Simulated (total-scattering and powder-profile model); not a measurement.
# Distances between atoms in BP: the function G(r)

BP, cubic, space group F4̄3m (No. 216), a = 4.538 Å. G(r) = 4πr(ρ(r) − ρ₀) was simulated for neutrons from the atoms' positions and thermal motion, cut at Q = 30 Å⁻¹ as a measurement would be.

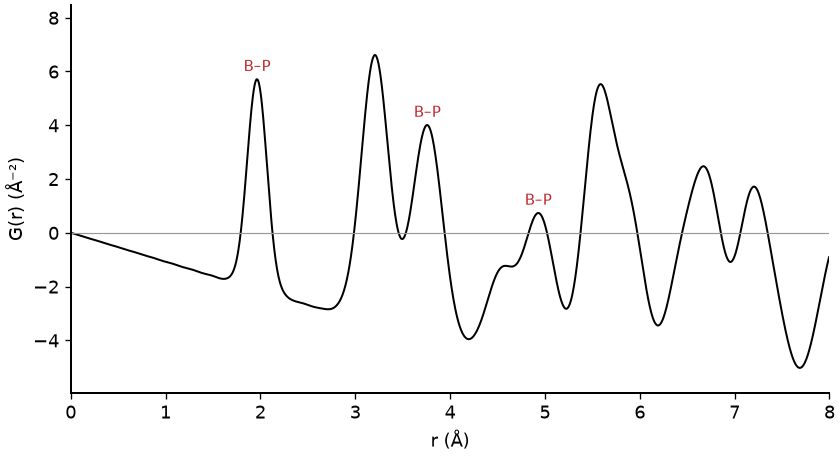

The first peak, at 1.96 Å, comes from B–P pairs: in the structure B has four P neighbours at 1.97 Å. Next come B–B pairs at 3.21 Å and P–P pairs at 3.21 Å. Below the first distance there are no pairs, so G(r) falls along −4πρ₀r, here with ρ₀ = 0.086 atoms/Å³.
